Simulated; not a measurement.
**TbMo: a failed or faulty run and its cure**

System: TbMo (2 atoms in the cell).
Method of run A: DFT PBE, scalar-relativistic, plane waves, PAW; 4f electrons in the core of a trivalent norm-conserving potential.

The structure was made by a generator, so it may or may not be a known phase. Text and figures count atoms from 1; the logs count them from 0 in places.

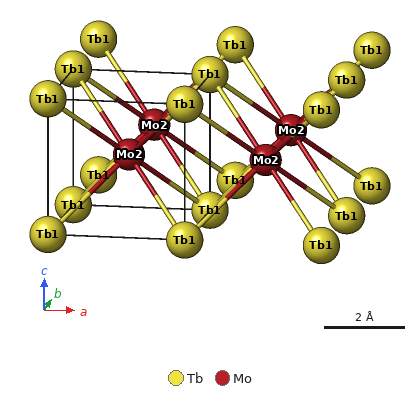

Fig. 1: The input geometry (ball-and-stick view of the cell of the calculation, repeated 2 × 2 × 1, seen slightly off an axis; atoms are numbered from 1 in the order of the input). An atom can appear more than once, as a periodic image. Near neighbours in the periodic cell (some may lie outside the picture): Tb has 8 Mo at 3.04 Å; Mo has 8 Tb at 3.04 Å.

## Input, run A
```yaml
crystal:
  lattice:
    - [3.5082591675, 0.0, 0.0]
    - [0.0, 3.5082591675, 0.0]
    - [0.0, 0.0, 3.5082591675]
  atoms:
    - { symbol: Tb, position: [0.0, 0.0, 0.0] }
    - { symbol: Mo, position: [0.5, 0.5, 0.5], spin: 1.03 }
basis:
  ecutwfc: 690
kpoints:
  mp_grid: { grid: [16, 16, 16] }
  band_path:
    path:
      - [[0.0, 0.0, 0.0], [0.0, 0.5, 0.0], [0.5, 0.5, 0.0], [0.0, 0.0, 0.0], [0.5, 0.5, 0.5], [0.0, 0.5, 0.0]]
      - [[0.5, 0.5, 0.5], [0.5, 0.5, 0.0]]
    npoints: 14
hamiltonian:
  xc: pbe
  pseudopotentials:
    kind: paw
    paw: { Tb: "pseudopotentials/pbe/nc/lanthanide_3plus/Tb.nc.paw" }
scf:
  occupations: { method: gaussian, width: 0.1 }
  n_extra_bands: 6
output:
  forces: true
  stress: true
  eigenvalues: true
  populations: true
  dos: { projected: true, de: 0.02, nscf_kmesh: { grid: [20, 20, 20] } }
  bader: true
magnetization:
  spin_polarized: true
checkpoint:
  read: start.run
  write: ck
  compress: false
  write_wavefunctions: false
  write_every: 100000
```

Launched with:
```bash
dft run input.yaml --threads 1 --pin off --max-ram 2560MiB --backend cpu --events-out ev --progress --plain --runs-dir out
```

Hardware: 1 thread of Intel Xeon @ 2.50GHz (Skylake/Cascade Lake), 189 GiB of memory available, shared host.

## Output (run A)
```
Error: output.bader: true with hamiltonian.pseudopotentials: <unaugmented record beside PAW files> — this reads the all-electron partial waves of every species, and a norm-conserving record has none; drop the request, or put every species on PAW files
```

Diagnose this run and give a change of the input that cures it.

The program refused the input: “output.bader: true with hamiltonian.pseudopotentials: <unaugmented record beside PAW files> — this reads the all-electron partial waves of every species, and a norm-conserving record has none; drop the request, or put every species on PAW files”

A run of the same system that converges differs from this input as follows (lines with − go, lines with + come):
```diff
-  band_path:
-    path:
-      - [[0.0, 0.0, 0.0], [0.0, 0.5, 0.0], [0.5, 0.5, 0.0], [0.0, 0.0, 0.0], [0.5, 0.5, 0.5], [0.0, 0.5, 0.0]]
-      - [[0.5, 0.5, 0.5], [0.5, 0.5, 0.0]]
-    npoints: 14
-  bader: true
+  bader: false
+  write_density: true
+  write_potential: true
+  elf: true
+  volumetric_format: npy
```

## Output, shortened to warnings, some set-up lines, iterations and results (run B)
```
Warning: checkpoint.read: spin seed differs: saved 0a78f7a443de…, current 9d9941c803bc…; the loaded state replaces the seed-built initial guess (but the starting_ns of a DFT+U solve that opens without the state's occupation matrices), so the run may converge into the producing seed's basin, or, where the symmetry group that follows from this deck's starting moments and starting_ns does not hold …
Basis set: ecut = 690 eV, 1791 PW (Γ), exchange–correlation on 64×64×64 points (8 copies of the dense FFT grid, shifted against one another)
Symmetry: 48 space group operations
k-points: 165 of 4096
Initial density: read from a saved state, or passed on in memory by an earlier SCF of this step, an earlier step, the calling program or the single point that the run made first
[...]
SCF iter   1: F=—  HF=-6115.189308 eV  |F-HF|=—  |Δ(HF+E_count)|=         —  Δρ=1.17e-7 (↑5.37e-8 ↓1.17e-7)  dr2=6.00e-12  dr2_m=1.16e-12  M=1.251 μB ∫|m|=1.254 μB  β_m=0.30  …
SCF iter   2: F=-6115.189309 eV  HF=-6115.189309 eV  |F-HF|=1.91e-11  |Δ(HF+E_count)|=   1.49e-7  Δρ=8.85e-8 (↑8.81e-8 ↓8.85e-8)  dr2=2.47e-11  dr2_m=1.90e-14  M=1.251 μB …
SCF 1 converged in 2 iterations: F = -6115.189309 eV  dr2 = 2.47e-11
NSCF: frozen V_eff on 286 k-points
SCF converged after 2 iterations
Magnetization: 1.2515 μB (13.1257 up, 11.8743 down)
Absolute magnetization: 1.2535 μB (∫|ρ↑−ρ↓|, with the PAW one-centre terms)
Spin contamination: 0.0092 ħ² per cell (⟨S²⟩ above its minimum at these occupations)
Per-site moments (μB) at R_I (Å): [(0.06701163896091913, 1.2532746443722917), (0.9345323553574701, 1.2532746443722917)]
Free energy (F): -6115.189309 eV
Harris-Foulkes:  -6115.189309 eV  (|F-HF|=1.91e-11)
Internal energy: -6115.173746 eV  (E = F + TS)
E sigma→0 (E₀):  -6115.181528 eV
Entropy (-TS):   -0.015562 eV (-7.781 meV/atom)
Fermi energy:    14.835412 eV
--- Per-component energies (eV) ---
  E_band       = -185.730014
  E_kinetic    = 725.131808
  E_local      = -1455.502092  (includes V_loc(G=0)·N_el)
  E_nonlocal   = 177.705586
  E_hartree    = 469.217971
  E_xc         = -476.877112
  E_vxc        = -426.403035  (∫ρ·V_xc dr)
  E_paw        = -3202.111020  (= ΣΔE_a)
  E_vpaw       = -145.098380  (= ΣTr[D̂ρ^β])
  E_aug_tail   = -0.000003  (compensation charges beyond the density's cutoff)
  E_ewald      = -2352.738884
  E_smearing   = -0.015562  (= −TS)
  E_closure    = 0.000000  (closes the sum)
  Σ components = -6115.189309   (vs F -6115.189309, Δ=0.00e0)
--- Forces (eV/Å), atoms counted from 1 ---
  atom   1  Tb    -0.00000000     0.00000000     0.00000000
  atom   2  Mo     0.00000000     0.00000000     0.00000000
  max |Σ_I F_I| component: 2.11e-29 eV/Å
--- Stress (GPa, compression-positive) ---
       -0.008354      -0.000000       0.000000
       -0.000000      -0.008354       0.000000
        0.000000       0.000000      -0.008354
  P = ⅓ Tr σ = -0.0084 GPa (-0.084 kbar)
--- Löwdin populations: 2 sites ---
  site symbol       q [e]    m [muB]
     0     Tb     11.0080     0.1001
     1     Mo     13.9389     1.1391
  spilling = 0.002125 (of n_electrons = 25.000000)
```

## The two runs side by side

| quantity | run A | run B |
| --- | --- | --- |
| outcome | refused | converged |
| free energy per atom (eV) | – | −3057.5947 |
| gap on the mesh (eV) | – | 0.00 |
| net moment of the cell (μB) | – | 1.25 |
| absolute moment of the cell (μB) | – | 1.25 |
| pressure (GPa) | – | −0.01 |
| volume per atom (Å³) | – | 21.59 |
| largest force (eV/Å) | – | 0.000 |
| irreducible k-points | – | 165 |
| plane waves at Γ | – | 1791 |

Notes on run B: Notes on the run: the state was not tested for a lower one.
